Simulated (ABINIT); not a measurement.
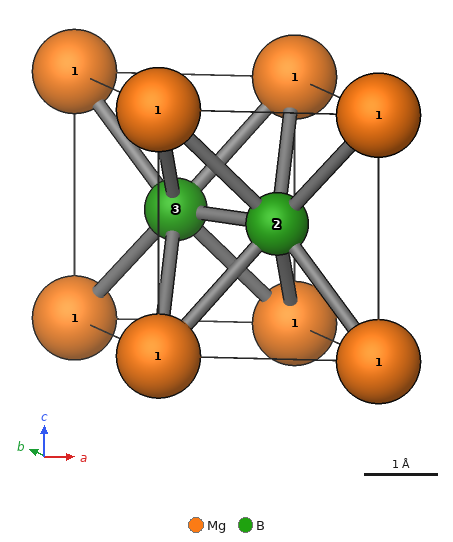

**Figure 1.** The structure as given in the input (ball-and-stick view of the cell of the calculation, seen slightly off an axis; atoms are numbered from 1 in the order of the input). An atom can appear more than once, as a periodic image. Near neighbours in the periodic cell (some may lie outside the picture): Mg has 12 B at 2.46 Å; B has 3 B at 1.76 Å and 6 Mg at 2.46 Å.

Positron calculation, with input and output: MgB2 (part 1 of 2)

The run: positron calculation of MgB2 (P6/mmm, 3 atoms in the cell). Method and program: Kohn-Sham DFT of a periodic cell, LDA, JTH PAW LDA v2.0, no spin polarisation (ABINIT 10.8.3).

The structure derives from an entry of the Crystallography Open Database.

What the program printed
```
.Version 10.8.3 of ABINIT
 DATASET    1 : space group P6/m m m (#191); Bravais hP (primitive hexag.)
================================================================================
 Values of the parameters that define the memory need for DATASET  1.
     intxc =       0    ionmov =       0      iscf =      17    lmnmax =       8
     lnmax =       4     mgfft =      27  mpssoang =       2    mqgrid =    3001
     natom =       3  nloc_mem =       2    nspden =       1   nspinor =       1
    nsppol =       1      nsym =      24    n1xccc =       1    ntypat =       2
    occopt =       3   xclevel =       1
       mpw =         757          nfft =       15552          nkpt =          32
 PAW method is used; the additional fine FFT grid is defined by:
   mgfftf=        40    nfftf =     40960
================================================================================
================================================================================

 DATASET    2 : space group P6/m m m (#191); Bravais hP (primitive hexag.)
================================================================================
 Values of the parameters that define the memory need for DATASET  2.
     intxc =       0    ionmov =       0      iscf =      17    lmnmax =       8
     lnmax =       4     mgfft =      27  mpssoang =       2    mqgrid =    3001
     natom =       3  nloc_mem =       2    nspden =       1   nspinor =       1
    nsppol =       1      nsym =      24    n1xccc =       1    ntypat =       2
    occopt =       2   xclevel =       1
       mpw =         373          nfft =       15552          nkpt =           1
 PAW method is used; the additional fine FFT grid is defined by:
   mgfftf=        40    nfftf =     40960
================================================================================
================================================================================

--------------------------------------------------------------------------------
------------- Echo of variables that govern the present computation ------------
--------------------------------------------------------------------------------
 -outvars: echo values of preprocessed input variables --------
            acell      5.7528087932E+00  5.7528088076E+00  6.4965709813E+00 Bohr
              amu      2.43050000E+01  1.08110000E+01
          chkprim           0
      chksymtnons           0
             ecut      1.90000000E+01 Hartree
           ecutsm      5.00000000E-01 Hartree
           getden1          0
           getden2          1
              ixc           7
           jdtset        1    2
           kptopt1          1
           kptopt2          0
         kptrlatt        7    0    0      0    7    0      0    0    6
          kptrlen1     3.89794259E+01
          kptrlen2     3.00000000E+01
            natom           3
            nband1         12
            nband2          1
           ndtset           2
            ngfft          24      24      27
          ngfftdg          32      32      40
             nkpt1         32
             nkpt2          1
            nline1          4
            nline2         10
           nnsclo1          0
           nnsclo2          2
            nstep          80
             nsym          24
           ntypat           2
           occopt1          3
           occopt2          2
        optforces1          2
        optforces2          0
        optstress1          1
        optstress2          0
        pawecutdg      3.80000000E+01 Hartree
         positron1          0
         positron2          1
           prtden1          1
           prtden2          0
        prtebands           0
           prteig           0
            prtwf           0
            rprim      1.0000000000E+00  0.0000000000E+00  0.0000000000E+00
                      -5.0000000040E-01  8.6602540360E-01  0.0000000000E+00
                       0.0000000000E+00  0.0000000000E+00  1.0000000000E+00
           shiftk1     0.00000000E+00  0.00000000E+00  0.00000000E+00
           shiftk2     5.00000000E-01  5.00000000E-01  5.00000000E-01
          spgroup         191
           toldfe1     0.00000000E+00 Hartree
           toldfe2     1.00000000E-07 Hartree
           tolsym      1.00000000E-06
           tolvrs1     1.00000000E-10
           tolvrs2     0.00000000E+00
           tsmear1     1.83746611E-03 Hartree
           tsmear2     1.00000000E-02 Hartree
            typat      1  2  2
           useylm           1
           xangst      0.0000000000E+00  0.0000000000E+00  0.0000000000E+00
                       1.5221276533E+00  8.7880081336E-01  1.7189186550E+00
                      -3.3451345939E-09  1.7576016267E+00  1.7189186550E+00
            xcart      0.0000000000E+00  0.0000000000E+00  0.0000000000E+00
                       2.8764043935E+00  1.6606928565E+00  3.2482854907E+00
                      -6.3213882368E-09  3.3213857130E+00  3.2482854907E+00
             xred      0.0000000000E+00  0.0000000000E+00  0.0000000000E+00
                       6.6666666667E-01  3.3333333333E-01  5.0000000000E-01
                       3.3333333333E-01  6.6666666667E-01  5.0000000000E-01
            znucl       12.00000    5.00000

================================================================================

 chkinp: Checking input parameters for consistency, jdtset=   1.

 chkinp: Checking input parameters for consistency, jdtset=   2.

================================================================================
== DATASET  1 ==================================================================

--- !DatasetInfo
iteration_state: {dtset: 1, }
dimensions: {natom: 3, nkpt: 32, mband: 12, nsppol: 1, nspinor: 1, nspden: 1, mpw: 757, }
cutoff_energies: {ecut:  19.0, pawecutdg:  38.0, }
electrons: {nelect:   1.60000000E+01, charge:   0.00000000E+00, occopt:   3.00000000E+00, tsmear:   1.83746611E-03, }
meta: {optdriver: 0, ionmov: 0, optcell: 0, iscf: 17, paral_kgb: 0, }
...

 Exchange-correlation functional for the present dataset will be:
  LDA: Perdew-Wang 92 LSD fit to Ceperley-Alder data - ixc=7
  J.P.Perdew and Y.Wang, PRB 45, 13244 (1992)

 Real(R)+Recip(G) space primitive vectors, cartesian coordinates (Bohr,Bohr^-1):
 R(1)=  5.7528088  0.0000000  0.0000000  G(1)=  0.1738281  0.1003597  0.0000000
 R(2)= -2.8764044  4.9820786  0.0000000  G(2)=  0.0000000  0.2007194  0.0000000
 R(3)=  0.0000000  0.0000000  6.4965710  G(3)=  0.0000000  0.0000000  0.1539274
 Unit cell volume ucvol=  1.8619787E+02 bohr^3
 Angles (23,13,12)=  9.00000000E+01  9.00000000E+01  1.20000000E+02 degrees

 Coarse grid specifications (used for wave-functions):

 getcut: wavevector=  0.0000  0.0000  0.0000  ngfft=  24  24  27
         ecut(hartree)=     19.000   => boxcut(ratio)=   2.03961

 Fine grid specifications (used for densities):

 getcut: wavevector=  0.0000  0.0000  0.0000  ngfft=  32  32  40
         ecut(hartree)=     38.000   => boxcut(ratio)=   2.00453

--- Pseudopotential description ------------------------------------------------
- pspini: atom type   1  psp file is ./Mg.LDA_PW-JTH.xml
 Pseudopotential format is: paw10
 basis_size (lnmax)=  4 (lmn_size=  8), orbitals=   0   0   1   1
 Spheres core radius: rc_sph= 1.90157919
 Shapefunction is SIN type: shapef(r)=[sin(pi*r/rshp)/(pi*r/rshp)]**2
 Radius for shape functions =  1.70710089
 Compensation charge density is not taken into account in XC energy/potential

- pspini: atom type   2  psp file is ./B.LDA_PW-JTH.xml
 Pseudopotential format is: paw10
 basis_size (lnmax)=  4 (lmn_size=  8), orbitals=   0   0   1   1
 Spheres core radius: rc_sph= 1.70616958
 Shapefunction is SIN type: shapef(r)=[sin(pi*r/rshp)/(pi*r/rshp)]**2
 Radius for shape functions =  1.40269776
 Compensation charge density is not taken into account in XC energy/potential

   3.02922728E+02                                ecore*ucvol(ha*bohr**3)
--------------------------------------------------------------------------------

================================================================================

--- !BeginCycle
iteration_state: {dtset: 1, }
solver: {iscf: 17, nstep: 80, nline: 4, wfoptalg: 10, }
tolerances: {tolvrs: 1.00E-10, }
...

     iter   Etot(hartree)      deltaE(h)  residm     nres2
 ETOT  1  -67.886004775829    -6.789E+01 7.854E+00 5.945E+00
 ETOT  2  -69.279556920471    -1.394E+00 2.847E-02 1.795E+00
 ETOT  3  -69.261237407026     1.832E-02 1.564E-02 1.563E-01
 ETOT  4  -69.260793094107     4.443E-04 6.116E-03 2.118E-02
 ETOT  5  -69.260786316820     6.777E-06 3.788E-04 3.797E-03
 ETOT  6  -69.260758317795     2.800E-05 2.302E-04 1.097E-04
 ETOT  7  -69.260758061685     2.561E-07 5.219E-04 1.941E-05
 ETOT  8  -69.260758004706     5.698E-08 3.922E-04 1.170E-06
 ETOT  9  -69.260757998642     6.065E-09 5.740E-04 4.417E-08
 ETOT 10  -69.260757998638     3.169E-12 3.742E-04 7.405E-10
 ETOT 11  -69.260757998650    -1.192E-11 4.016E-04 2.337E-10
 ETOT 12  -69.260757998649     1.393E-12 2.116E-04 4.753E-12

 At SCF step   12       nres2   =  4.75E-12 < tolvrs=  1.00E-10 =>converged.

 Cartesian components of stress tensor (hartree/bohr^3)
  sigma(1 1)=  4.31261274E-05  sigma(3 2)=  0.00000000E+00
  sigma(2 2)=  4.31260873E-05  sigma(3 1)=  0.00000000E+00
  sigma(3 3)= -6.78516168E-05  sigma(2 1)=  1.67114448E-11

--- !ResultsGS
iteration_state: {dtset: 1, }
comment   : Summary of ground state results
lattice_vectors:
- [  5.7528088,   0.0000000,   0.0000000, ]
- [ -2.8764044,   4.9820786,   0.0000000, ]
- [  0.0000000,   0.0000000,   6.4965710, ]
lattice_lengths: [   5.75281,    5.75281,    6.49657, ]
lattice_angles: [ 90.000,  90.000, 120.000, ] # degrees, (23, 13, 12)
lattice_volume:   1.8619787E+02
convergence: {deltae:  1.393E-12, res2:  4.753E-12, residm:  2.116E-04, diffor: null, }
etotal    :  -6.92607580E+01
entropy   :   0.00000000E+00
fermie    :   2.64899243E-01
cartesian_stress_tensor: # hartree/bohr^3
- [  4.31261274E-05,   1.67114448E-11,   0.00000000E+00, ]
- [  1.67114448E-11,   4.31260873E-05,   0.00000000E+00, ]
- [  0.00000000E+00,   0.00000000E+00,  -6.78516168E-05, ]
pressure_GPa:  -1.8045E-01
xred      :
- [  0.0000E+00,   0.0000E+00,   0.0000E+00, Mg]
- [  6.6667E-01,   3.3333E-01,   5.0000E-01,  B]
- [  3.3333E-01,   6.6667E-01,   5.0000E-01,  B]
cartesian_forces: # hartree/bohr
- [  2.99556791E-27,  -5.76497307E-28,  -0.00000000E+00, ]
- [  2.69601112E-26,   1.67184221E-26,  -0.00000000E+00, ]
- [ -2.99556791E-26,  -1.61419248E-26,  -0.00000000E+00, ]
force_length_stats: {min:   3.05053705E-27, max:   3.40279951E-26, mean:   2.29338677E-26, }
...

 Integrated electronic density in atomic spheres:
 ------------------------------------------------
 Atom  Sphere_radius  Integrated_density
    1        1.90158          8.29276270
    2        1.70617          1.87983687
    3        1.70617          1.87983687

================================================================================

 ----iterations are completed or convergence reached----

 Mean square residual over all n,k,spin=   66.586E-08; max=  21.165E-05
 reduced coordinates (array xred) for    3 atoms
       0.000000000000      0.000000000000      0.000000000000
       0.666666666667      0.333333333333      0.500000000000
       0.333333333333      0.666666666667      0.500000000000
 rms dE/dt=  7.8552E-26; max dE/dt=  1.8956E-25; dE/dt below (all hartree)
    1       0.000000000000      0.000000000000      0.000000000000
    2      -0.000000000000     -0.000000000000      0.000000000000
    3       0.000000000000     -0.000000000000      0.000000000000

 cartesian coordinates (angstrom) at end:
    1      0.00000000000000     0.00000000000000     0.00000000000000
    2      1.52212765332743     0.87880081336200     1.71891865500000
    3     -0.00000000334513     1.75760162672399     1.71891865500000

 cartesian forces (hartree/bohr) at end:
    1      0.00000000000000    -0.00000000000000    -0.00000000000000
    2      0.00000000000000     0.00000000000000    -0.00000000000000
    3     -0.00000000000000    -0.00000000000000    -0.00000000000000
 frms,max,avg= 1.5540497E-26 2.9955679E-26   0.000E+00  0.000E+00  0.000E+00 h/b
```

The command was `abinit run.abi > log 2>&1`.
